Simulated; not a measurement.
# AlH₆NSi: single points with varied inputs, part 2 of 2

Gaussian basis; the settings change from run to run. The steps go on from the part before.

**7. PBEsol/ANO-RCC-VTZP**

Set apart from the defaults: multiplicity 3, D3(BJ) with three-body dispersion.

The input, in.yaml:

```yaml
crystal:
  periodic: [false, false, false]
  atoms:
    - {symbol: Al, position_ang: [-0.744372, 0.879581, -1.351800]}
    - {symbol: N, position_ang: [0.325698, 0.550730, 0.035093]}
    - {symbol: Si, position_ang: [0.459878, -0.875611, 0.999152]}
    - {symbol: H, position_ang: [-1.736215, -0.261164, -1.812224]}
    - {symbol: H, position_ang: [-0.632430, 2.302094, -2.037777]}
    - {symbol: H, position_ang: [0.949074, 1.301396, 0.305183]}
    - {symbol: H, position_ang: [1.826873, -1.465949, 0.942145]}
    - {symbol: H, position_ang: [-0.515352, -1.862525, 0.468837]}
    - {symbol: H, position_ang: [0.155248, -0.614854, 2.434291]}
basis:
  gaussian: {orbitals: ANO-RCC-VTZP}
magnetization: {spin_polarized: true, initial_magnetization: 2}
hamiltonian: {xc: {name: PBEsol}, dispersion: d3bjatm}
output: {forces: true}
```

On the command line:

```console
dft run in.yaml --threads 2 --pin off --events-out ev --progress --plain --max-ram 4352MiB
```

What it wrote:

```text
Functional definition: PBEsol
  name "PBEsol"
  cite "Perdew et al., Phys. Rev. Lett. 100, 136406 (2008) doi:10.1103/PhysRevLett.100.136406"
  cite "Perdew, Burke & Ernzerhof, Phys. Rev. Lett. 77, 3865 (1996) doi:10.1103/PhysRevLett.77.3865"
  parent pbesol
  exchange = pbesol_x
  correlation = pbesol_c
1295 factors; their error is unknown
mean field evaluation 1: about -16027.1075 eV, gradient 5.8e1 eV
mean field evaluation 2: about -15871.2086 eV, gradient 1.4e2 eV
mean field evaluation 4: about -16040.3659 eV, gradient 2.3e1 eV
mean field evaluation 8: about -16042.9722 eV, gradient 1.4e1 eV
mean field evaluation 16: about -16044.6875 eV, gradient 3.5e-4 eV
mean field evaluation 32: about -16040.7657 eV, gradient 1.3e1 eV
mean field -16044.68748224 eV, -589.6313894926 hartree, gradient 9.4e-6 eV, S^2 2.003016; 4 other end points of the search recorded, 0 dependent functions left out
the calculation of the forces begins
reference -16044.68757219 eV, -589.6313927982 hartree; 21, 19 occupied and 161, 163 virtual orbitals, 1295 factors
Total energy: -16044.75592439 eV, -589.6339046952 hartree
Relativity: scalar
Atom 0 at    -0.744372     0.879581    -1.351800 Å, force    -1.046481     0.262223    -1.347294 eV/Å
Atom 1 at     0.325698     0.550730     0.035093 Å, force     1.173315    -0.506023     1.700649 eV/Å
Atom 2 at     0.459878    -0.875611     0.999152 Å, force    -0.574819    -0.251713     0.117965 eV/Å
Atom 3 at    -1.736215    -0.261164    -1.812224 Å, force    -0.248403    -0.434254    -0.343437 eV/Å
Atom 4 at    -0.632430     2.302094    -2.037777 Å, force    -0.164109     0.544156    -0.171721 eV/Å
Atom 5 at     0.949074     1.301396     0.305183 Å, force     0.579470     0.308790    -0.019133 eV/Å
Atom 6 at     1.826873    -1.465949     0.942145 Å, force     0.305715     0.022312    -0.088135 eV/Å
Atom 7 at    -0.515352    -1.862525     0.468837 Å, force    -0.075453    -0.082079    -0.087859 eV/Å
Atom 8 at     0.155248    -0.614854     2.434291 Å, force     0.050763     0.136588     0.238967 eV/Å
Dipole moment:     0.469034    -0.121184     0.561954 e Å
```

Wall time 28 s (2 threads of Arm Neoverse V1, shared host); peak memory 0.46 GiB.

Largest force 2.127 eV/Å, dipole 3.56 D, ⟨S²⟩ 2.003.

**8. SVWN5/def2-TZVP**

This run has charge +1, multiplicity 2.

Edit in.yaml of step 7 so:

```diff
@@ -13,5 +13,6 @@
 basis:
-  gaussian: {orbitals: ANO-RCC-VTZP}
-magnetization: {spin_polarized: true, initial_magnetization: 2}
-hamiltonian: {xc: {name: PBEsol}, dispersion: d3bjatm}
+  gaussian: {orbitals: def2-TZVP}
+total_charge: 1
+magnetization: {spin_polarized: true, initial_magnetization: 1}
+hamiltonian: {xc: {name: SVWN5}}
 output: {forces: true}
```

Same command.

What it wrote:

```text
Functional definition: SVWN5
  name "SVWN5"
  cite "Dirac, Proc. Camb. Phil. Soc. 26, 376 (1930) doi:10.1017/S0305004100016108"
  cite "Slater, Phys. Rev. 81, 385 (1951) doi:10.1103/PhysRev.81.385"
  cite "Vosko, Wilk & Nusair, Can. J. Phys. 58, 1200 (1980) doi:10.1139/p80-159"
  exchange = slater_x
  correlation = vwn5_c
930 factors; their error is unknown
mean field evaluation 1: about -15957.1140 eV, gradient 7.6e1 eV
mean field evaluation 2: about -15775.8425 eV, gradient 1.3e2 eV
mean field evaluation 4: about -15977.5319 eV, gradient 2.0e1 eV
mean field evaluation 8: about -15978.6335 eV, gradient 1.4e1 eV
mean field evaluation 16: about -15981.1340 eV, gradient 2.1e-1 eV
mean field evaluation 32: about -15981.1358 eV, gradient 2.3e-5 eV
mean field -15981.13593174 eV, -587.2959130883 hartree, gradient 1.4e-5 eV, S^2 0.752557; 3 other end points of the search recorded, 0 dependent functions left out
the calculation of the forces begins
reference -15981.13597931 eV, -587.2959148366 hartree; 20, 19 occupied and 121, 122 virtual orbitals, 930 factors
Total energy: -15981.13597931 eV, -587.2959148366 hartree
Atom 0 at    -0.744372     0.879581    -1.351800 Å, force    -0.614319     0.151203    -0.792318 eV/Å
Atom 1 at     0.325698     0.550730     0.035093 Å, force     0.377810    -0.542727     0.685713 eV/Å
Atom 2 at     0.459878    -0.875611     0.999152 Å, force    -1.087499    -0.591075    -0.091624 eV/Å
Atom 3 at    -1.736215    -0.261164    -1.812224 Å, force    -0.018996    -0.270438    -0.121698 eV/Å
Atom 4 at    -0.632430     2.302094    -2.037777 Å, force    -0.079835     0.279519     0.030281 eV/Å
Atom 5 at     0.949074     1.301396     0.305183 Å, force     0.696945     0.558949     0.102241 eV/Å
Atom 6 at     1.826873    -1.465949     0.942145 Å, force     0.569809     0.081176    -0.040974 eV/Å
Atom 7 at    -0.515352    -1.862525     0.468837 Å, force    -0.017847     0.034366    -0.146202 eV/Å
Atom 8 at     0.155248    -0.614854     2.434291 Å, force     0.173932     0.299026     0.374581 eV/Å
Dipole moment:     0.120021     0.213562    -0.034464 e Å
```

It took 4.8 s on 2 threads of Arm Neoverse V1, shared host; peak memory 0.3 GiB.

Largest force 1.241 eV/Å, ⟨S²⟩ 0.753.

**9. PBE0-DH/cc-pVTZ-DK**

This run has density fitting with def2-universal-jkfit, a point charge of -1.00 e beside it.

Edit in.yaml of step 8 so:

```diff
@@ -13,6 +13,3 @@
 basis:
-  gaussian: {orbitals: def2-TZVP}
-total_charge: 1
-magnetization: {spin_polarized: true, initial_magnetization: 1}
-hamiltonian: {xc: {name: SVWN5}}
-output: {forces: true}
+  gaussian: {orbitals: cc-pVTZ-DK, fitting: {mean_field: def2-universal-jkfit}, point_charges: [{charge: -1.00, position_ang: [5.275, -0.139, -0.727]}]}
+hamiltonian: {xc: {name: PBE0-DH}}
```

Launched as before.

What it wrote:

```text
Functional definition: PBE0-DH
  name "PBE0-DH"
  cite "Brémond & Adamo, J. Chem. Phys. 135, 024106 (2011) doi:10.1063/1.3604569"
  cite "Perdew, Burke & Ernzerhof, Phys. Rev. Lett. 77, 3865 (1996) doi:10.1103/PhysRevLett.77.3865"
  parameter a = 1/2
  parameter c = 1/8
  exchange = (1 - a)*pbe_x + a*exact_x
  correlation = (1 - c)*pbe_c + c*(mp2_os + mp2_ss)
441 factors; integrals over basis functions are off by at most 1.2e0 eV
mean field evaluation 1: about -16077.8931 eV, gradient 5.0e1 eV
mean field evaluation 2: about -16077.8931 eV, gradient 5.0e1 eV
mean field evaluation 4: about -16082.4859 eV, gradient 4.8e0 eV
mean field evaluation 8: about -16082.5449 eV, gradient 2.5e-2 eV
mean field evaluation 16: about -16082.5449 eV, gradient 3.3e-6 eV
mean field -16082.54487472 eV, -591.0226230054 hartree, gradient 3.3e-6 eV, S^2 0.000000; 0 other end points of the search recorded, 0 dependent functions left out
11 core orbitals not correlated: weight in the atoms' cores, before any rotation towards them, 1.000 or more for the frozen orbitals, at most 0.000 for the correlated occupied ones
reference -16082.54489978 eV, -591.0226239264 hartree; 9, 9 occupied and 162, 162 virtual orbitals, 441 factors
second order -14.29669201 eV of doubles, -0.00000000 eV of singles
Total energy: -16084.33198628 eV, -591.0882981439 hartree
Relativity: scalar
```

Wall time 3.4 s (2 threads of Arm Neoverse V1, shared host).

**10. RPBE/def2-SVPD**

Options: multiplicity 3, relativity set to none.

Edit in.yaml of step 9 so:

```diff
@@ -13,3 +13,4 @@
 basis:
-  gaussian: {orbitals: cc-pVTZ-DK, fitting: {mean_field: def2-universal-jkfit}, point_charges: [{charge: -1.00, position_ang: [5.275, -0.139, -0.727]}]}
-hamiltonian: {xc: {name: PBE0-DH}}
+  gaussian: {orbitals: def2-SVPD}
+magnetization: {spin_polarized: true, initial_magnetization: 2}
+hamiltonian: {xc: {name: RPBE}, pseudopotentials: {relativity: none}}
```

Launched as before.

What it wrote:

```text
Functional definition: RPBE
  name "RPBE"
  cite "Hammer, Hansen & Nørskov, Phys. Rev. B 59, 7413 (1999) doi:10.1103/PhysRevB.59.7413"
  cite "Perdew, Burke & Ernzerhof, Phys. Rev. Lett. 77, 3865 (1996) doi:10.1103/PhysRevLett.77.3865"
  parameter kappa = 0.804
  parameter beta = 0.06672455060314922
  exchange = rpbe_x(kappa = kappa, mu = beta*pi^2/3)
  correlation = pbe_c(beta = beta)
1016 factors; their error is unknown
mean field evaluation 1: about -16041.8176 eV, gradient 4.6e1 eV
mean field evaluation 2: about -15972.7192 eV, gradient 1.0e2 eV
mean field evaluation 4: about -16047.9125 eV, gradient 2.0e1 eV
mean field evaluation 8: about -16049.6698 eV, gradient 1.3e1 eV
mean field evaluation 16: about -16051.4246 eV, gradient 3.6e-4 eV
mean field evaluation 32: about -16047.6655 eV, gradient 8.4e0 eV
mean field -16051.42458187 eV, -589.8789733374 hartree, gradient 1.5e-5 eV, S^2 2.003908; 4 other end points of the search recorded, 0 dependent functions left out
reference -16051.42463476 eV, -589.8789752812 hartree; 21, 19 occupied and 95, 97 virtual orbitals, 1016 factors
Total energy: -16051.42463476 eV, -589.8789752812 hartree
```

Run time: 12 s. Hardware: 2 threads of Arm Neoverse V1, shared host; peak memory 0.27 GiB.

⟨S²⟩ 2.004.

**11. The runs in one table**

| level | charge | multiplicity | geometry | functions | energy (eV) | time |
| --- | --- | --- | --- | --- | --- | --- |
| wB97X/def2-SVPD | 1 | 2 | relaxed | 116 | -16047.065 | 3.2 min |
| r2SCAN50/x2c-TZVPPall | 0 | 1 | relaxed | 199 | -16090.601 | 5.5 s |
| BHLYP/def2-SVPD | 0 | 1 | scaled | 116 | -16055.553 | 2 s |
| BHLYP/ANO-RCC-VTZP | 0 | 1 | shaken | 182 | -16091.168 | 11 s |
| SVWN5/aug-pcseg-2 | 0 | 1 | relaxed | 284 | -15991.252 | 4.2 s |
| PBEsol/ANO-RCC-VTZP | 0 | 3 | relaxed | 182 | -16044.756 | 28 s |
| SVWN5/def2-TZVP | 1 | 2 | relaxed | 141 | -15981.136 | 4.8 s |
| PBE0-DH/cc-pVTZ-DK | 0 | 1 | relaxed, point charge | 182 | -16084.332 | 3.4 s |
| RPBE/def2-SVPD | 0 | 3 | relaxed | 116 | -16051.425 | 12 s |

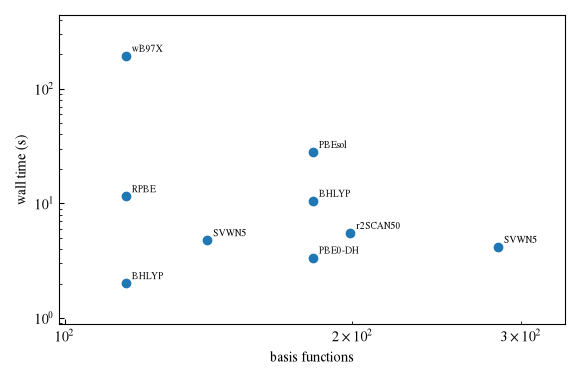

Wall time against the number of basis functions (shared host).

**12. Outcome**

The summary covers parts 1 to 2.

| quantity | value |
| --- | --- |
| runs | 9 |
| quickest | BHLYP/def2-SVPD, 2 s |
| slowest | wB97X/def2-SVPD, 3.2 min |
| spread of total energies, same state and geometry | 99.3 eV |

In words: Run time spans a factor of 96, from BHLYP/def2-SVPD to wB97X/def2-SVPD. The jobs differ in tasks and options as well as level. Total energies at one charge and spin differ by 99 eV between levels, so only differences within one level mean anything. Some of these runs are scalar-relativistic and others not, which shifts the totals of all-electron atoms past neon by eV; core potentials, where a basis has them, take the core out of the total altogether. At the PBE0-D4/def2-TZVP geometry and in the same state, runs without warnings or point charges leave forces up to 0.50 eV/Å (SVWN5/aug-pcseg-2), against 7.9 eV/Å where the atoms were moved.
